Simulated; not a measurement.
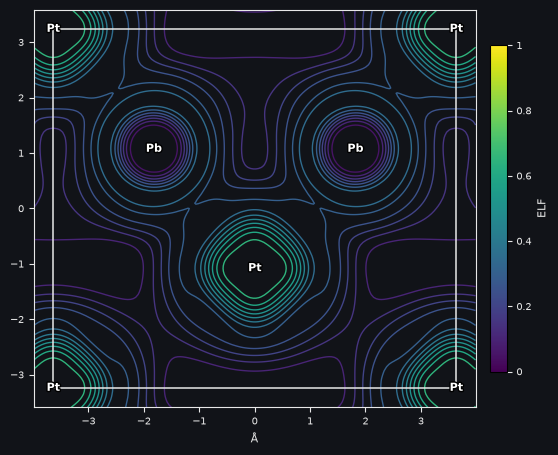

*PtPb. ELF on the (110) plane of the conventional cell.*

Space group P6₃/mmc.

These are results of DFT PBEsol, scalar-relativistic, plane waves, PAW, not measurements.

Core electrons are frozen (PAW), and the valence fields are smoothed inside the atomic spheres.

**Read the bonding off the picture.**

The section cuts through Pt and Pb sites. Pt–Pb (2.82 Å): the ELF is about 0.30 at the midpoint: no shared electron pair shows on this line. The features right at Pt lie inside the PAW spheres, where the map follows smoothed inner orbitals and isn't to be read closely.

The PBEsol single point behind this (4 atoms in its input) took 8.7 s of wall time on 4 threads of Arm Neoverse V1, with a peak memory of 0.66 GiB. The host was shared, and the program was a development build.
